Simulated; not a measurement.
## Single-point calculation, with input and output: TiO2

System: TiO2 (I4₁/amd, 6 atoms in the cell).
Method: DFT, PBE, plane waves, PAW, no spin polarisation.

The structure derives from an entry of the Crystallography Open Database. The geometry comes from this level: PBE. It belongs to a series of runs on one base structure; here: volume +6%. Figures and captions count atoms from 1; the log counts them from 0 in places.

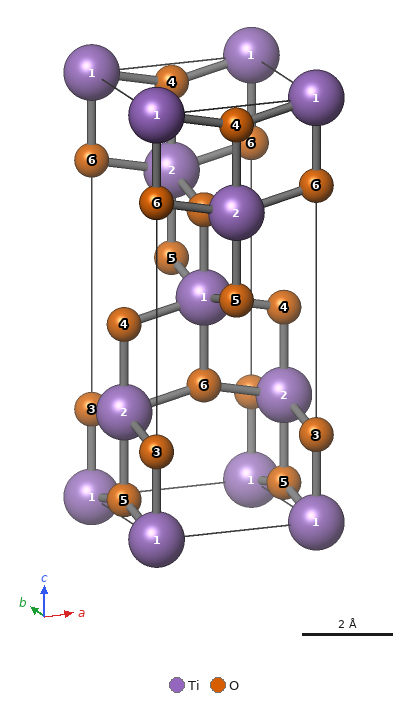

Figure 1. The structure as given in the input (ball-and-stick view of the cell 2 times as large as that of the calculation, set on its symmetry axes, seen slightly off an axis; atoms are numbered from 1 in the order of the input). An atom can appear more than once, as a periodic image. Near neighbours in the periodic cell (some may lie outside the picture): Ti has 6 O at 1.98 to 2.04 Å; O has 3 Ti at 1.98 to 2.04 Å.

## Input file
```yaml
crystal:
  lattice:
    - [-1.9366965644, 1.9366965644, 4.9452195185]
    - [1.9366965644, -1.9366965644, 4.9452195185]
    - [1.9366965644, 1.9366965644, -4.9452195185]
  atoms:
    - { symbol: Ti, position: [0.0, 0.0, 0.0] }
    - { symbol: Ti, position: [0.75, 0.25, 0.5] }
    - { symbol: O, position: [0.2064602605, 0.2064602605, 0.0] }
    - { symbol: O, position: [0.9564602605, 0.4564602605, 0.5] }
    - { symbol: O, position: [0.5435397395, 0.0435397395, 0.5] }
    - { symbol: O, position: [0.7935397395, 0.7935397395, 0.0] }
kpoints:
  mp_grid: { grid: [8, 8, 8] }
hamiltonian:
  xc: pbe
scf:
  occupations: { method: fixed }
  n_extra_bands: 5
output:
  forces: true
  stress: true
  eigenvalues: true
```

Run on 2 threads of Arm Neoverse V1, 24 GiB of memory available, shared host.

Launch command:
```bash
dft run input.yaml --threads 2 --pin off --max-ram 3686MiB --backend cpu --events-out ev --progress --plain --runs-dir out
```

## What the program printed
```
basis.fft_grid_basis auto: the FFT boxes are laid along the combinations [[1, 0, 1], [0, 1, 1], [0, 0, 1]] of the cell's own vectors, 3.873, 3.873 and 5.653 Å long. The dense box has 27×27×40 points. Along the cell's own vectors, as sized, it would have 40×40×40, 2.19 times as many. Of the 16 symmetry operations that the crystal satisfies within crystal.symmetry.tolerance (time reversal apart; of a slab, those that keep its plane) the dense box along the cell's own vectors carries 16, and the one as laid loses 14 of those. basis.fft_grid_basis: typed keeps the cell's own vectors: state it where this run's energies or levels are differenced outside the engine with another run's, or held beside a run that keeps those vectors.
scf.n_extra_bands = 5 over 24 filled bands (N_el = 48.0): the run solves 29 bands
Engine: dft, aarch64-unknown-linux-gnu
Pseudopotentials: kind: paw
Pseudopotential: Ti, paw, valence charge 12, recommended cutoff 420 eV (normal), Ti.paw
Pseudopotential: O, paw, valence charge 6, recommended cutoff 420 eV (normal), O.paw
Functional definition: PBE
  parameter kappa = 0.804
  parameter beta = 0.06672455060314922
  exchange = pbe_x(kappa = kappa, mu = beta*pi^2/3)
  correlation = pbe_c(beta = beta)
Crystal: 6 atoms, lattice volume = 74.194 Å³
Basis set: ecut = 420 eV, 1469 PW (Γ), FFT grids on a1+a3, a2+a3, a3, exchange–correlation on 54×54×80 points (8 copies of the dense FFT grid, shifted against one another)
Bands: 29, of which v1, the nominal top of the filled ones, is band 24 counted from 1 (23 counted from 0)
Symmetry: 16 space group operations
Space group: I41/amd (ITA 141), of the structure as read, at distance tolerance 4.2e-5 Å
k-points: 59 of 512
Non-local potential: Ti, projectors of the file, l = 0: 3, l = 1: 2, l = 2: 3, l = 3: 1
Non-local potential: O, projectors of the file, l = 0: 2, l = 1: 2, l = 2: 1
PAW form: soft (Blöchl's): semilocal exchange-correlation on the pseudo side does not see the compensation charge
PAW one-centre angular grid: Ti, 590 points (default); XC on 64 Gauss nodes
PAW one-centre angular grid: O, 110 points (default); XC on 64 Gauss nodes
Initial density: superposition of atomic densities (neutral atoms: chi_scale 0, normalization atom), corrected by the library's trained network
Initial wavefunctions: pseudopotential atomic-orbital guess
Functional: x = pbe(κ = 0.804, μ = 0.2195149727645171), c = pbe(β = 0.06672455060314922)
SCF iter   1: F=—  HF=-7277.352047 eV  |F-HF|=—  |Δ(HF+E_count)|=         —  Δρ=2.89e-3  dr2=1.59e-3  ethr=1.77e-3  ⟨swp⟩=3.1  Hψ=6365  notcnv=0  defer=77
preconditioner: auto → Resta (q_TF=auto, 2.537 Å⁻¹)  ε∞=8.4  [insulator: Δε(μ)=2.004 eV  Ē_g=8.976 eV  n_scr=22 (ndim 8)  ℏωp=24.4 eV  f_vac=0.117  ε∞_Penn≈8.4]
SCF iter   2: F=—  HF=-7277.353494 eV  |F-HF|=—  |Δ(HF+E_count)|=   1.45e-3  Δρ=1.53e-3  dr2=4.97e-4  ethr=3.31e-6  ⟨swp⟩=2.1  Hψ=3018  notcnv=0  defer=177
SCF iter   3: F=—  HF=-7277.354304 eV  |F-HF|=—  |Δ(HF+E_count)|=   8.11e-4  Δρ=6.19e-4  dr2=2.91e-4  ethr=1.03e-6  ⟨swp⟩=2.0  Hψ=2717  notcnv=0  defer=176
SCF iter   4: F=—  HF=-7277.354269 eV  |F-HF|=—  |Δ(HF+E_count)|=   3.49e-5  Δρ=1.59e-4  dr2=1.40e-5  ethr=6.06e-7  ⟨swp⟩=2.0  Hψ=2472  notcnv=0  defer=177
SCF iter   5: F=—  HF=-7277.354093 eV  |F-HF|=—  |Δ(HF+E_count)|=   1.76e-4  Δρ=6.31e-5  dr2=2.32e-6  ethr=2.91e-8  ⟨swp⟩=2.1  Hψ=2538  notcnv=0  defer=59
SCF iter   6: F=—  HF=-7277.354095 eV  |F-HF|=—  |Δ(HF+E_count)|=   1.54e-6  Δρ=1.88e-5  dr2=1.71e-7  ethr=4.82e-9  ⟨swp⟩=2.0  Hψ=2397  notcnv=0  defer=59
SCF iter   7: F=-7277.354095 eV  HF=-7277.354095 eV  |F-HF|=1.40e-8  |Δ(HF+E_count)|=   3.53e-7  Δρ=4.04e-6  dr2=7.16e-9  ethr=2.08e-10  ⟨swp⟩=9.4  Hψ=7241  notcnv=0
SCF 1 converged in 7 iterations: F = -7277.354095 eV  dr2 = 7.16e-9
  greatest PAW one-centre occupation: 0.999 electrons in one spin orbital (limit 2), on the Ti atom at site 1 (counted from 0), in its partial waves of l = 0
SCF converged after 7 iterations
Free energy (F): -7277.354095 eV
Harris-Foulkes:  -7277.354095 eV  (|F-HF|=1.40e-8)
Internal energy: -7277.354095 eV  (E = F + TS)
E sigma→0 (E₀):  -7277.354095 eV
Fermi energy:    6.226655 eV
--- Per-component energies (eV) ---
  E_band       = -505.954252
  E_kinetic    = 1236.388071
  E_local      = -3701.214497  (includes V_loc(G=0)·N_el)
  E_nonlocal   = 195.984401
  E_hartree    = 1428.431141
  E_xc         = -490.047307
  E_vxc        = -620.306278  (∫ρ·V_xc dr)
  E_paw        = -2720.389605  (= ΣΔE_a)
  E_vpaw       = -473.676271  (= ΣTr[D̂ρ^β])
  E_aug_tail   = 0.010235  (compensation charges beyond the density's cutoff)
  E_ewald      = -3226.516535
  E_smearing   = -0.000000  (= −TS)
  E_closure    = -0.000000  (closes the sum)
  Σ components = -7277.354095   (vs F -7277.354095, Δ=0.00e0)
--- Forces (eV/Å), atoms counted from 1 ---
  atom   1  Ti     0.00000000    -0.00000000     0.00000000
  atom   2  Ti     0.00000000    -0.00000000     0.00000000
  atom   3  O     -0.00000000    -0.00000000    -0.28317714
  atom   4  O      0.00000000     0.00000000    -0.28317714
  atom   5  O     -0.00000000    -0.00000000     0.28317714
  atom   6  O      0.00000000     0.00000000     0.28317714
  max |Σ_I F_I| component: 5.55e-17 eV/Å
--- Stress (GPa, compression-positive) ---
      -10.411372       0.000000       0.000000
        0.000000     -10.411372       0.000000
        0.000000      -0.000000     -10.909560
  P = ⅓ Tr σ = -10.5774 GPa (-105.774 kbar)
--- Band table (eV; the first three rows and the last of 59) ---
  k-point 0: bands = ["-50.3910", "-50.3521", "-26.7544", "-26.5799", "-26.5799", "-26.5307", "-26.5307", "-26.4758", "-11.0895", "-10.1274", "-10.1136", "-9.7218", "2.5899", "2.6049", "2.6049", "3.0256", "4.3464", "4.3766", "4.3766", "5.4222", "5.4222", "5.4762", "5.8780", "5.8780", "8.2407", "8.8324", "9.9110", "9.9110", "9.9319"]
  k-point 1: bands = ["-50.3891", "-50.3532", "-26.7526", "-26.5994", "-26.5864", "-26.5415", "-26.5311", "-26.4725", "-10.9631", "-10.0639", "-10.0580", "-9.6977", "2.3321", "2.4591", "2.5761", "3.0598", "4.1110", "4.4409", "4.4889", "5.1181", "5.1712", "5.2614", "5.5573", "6.0117", "8.7793", "8.9074", "9.3851", "9.6622", "9.6946"]
  k-point 2: bands = ["-50.3839", "-50.3565", "-26.7478", "-26.6422", "-26.6013", "-26.5679", "-26.5289", "-26.4725", "-10.6309", "-9.9342", "-9.9053", "-9.6455", "1.9248", "2.1956", "2.5243", "3.2444", "3.6371", "3.8650", "4.1493", "4.3083", "4.5623", "5.3551", "5.6714", "6.0791", "8.9290", "9.0710", "9.4271", "9.5944", "9.6862"]
  k-point 58: bands = ["-50.3716", "-50.3716", "-26.6169", "-26.6169", "-26.5958", "-26.5958", "-26.5146", "-26.5146", "-10.6093", "-10.6093", "-9.9355", "-9.9355", "2.6735", "2.6735", "2.8025", "2.8025", "4.4264", "4.4264", "4.9558", "4.9558", "5.0194", "5.0194", "6.1380", "6.1380", "8.5280", "8.5280", "9.6594", "9.6594", "10.1971"]
```

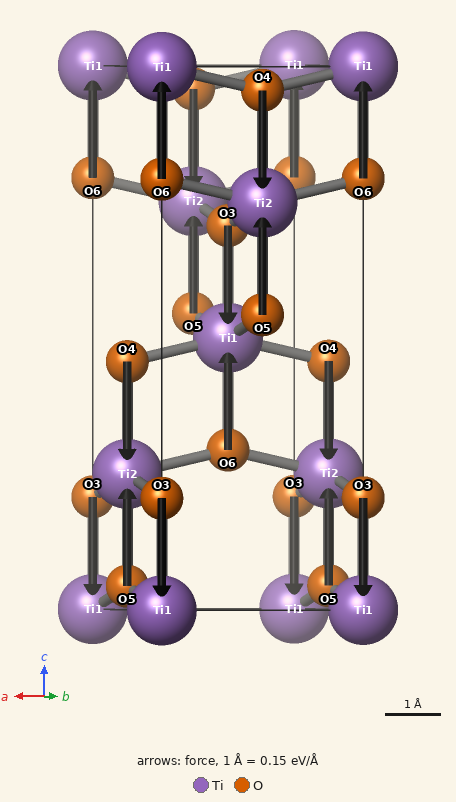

Figure 2. Forces on the atoms as black arrows (ball-and-stick view of the cell 2 times as large as that of the calculation, set on its symmetry axes, seen at an oblique angle; atoms are numbered from 1 in the order of the input). The largest act on all 4 O atoms (0.28 eV/Å). The geometry is not a stationary point of this energy.

## Results in brief

- outcome: converged
- space group (tolerance 0.01 Å): I4₁/amd (141)
- electrons treated: 48
- free energy: −7277.3541 eV
- Fermi energy: 6.227 eV
- gap on the k-point mesh: 2.01 eV
- pressure: −10.58 GPa
- largest force (length of the vector): 0.283 eV/Å
- wall time: 4.2 s (CPU time 8.3 s)
- peak memory: 0.38 GiB

## Remarks

The cell is under a tension of 10.6 GPa at this level, so it is not at its equilibrium volume.
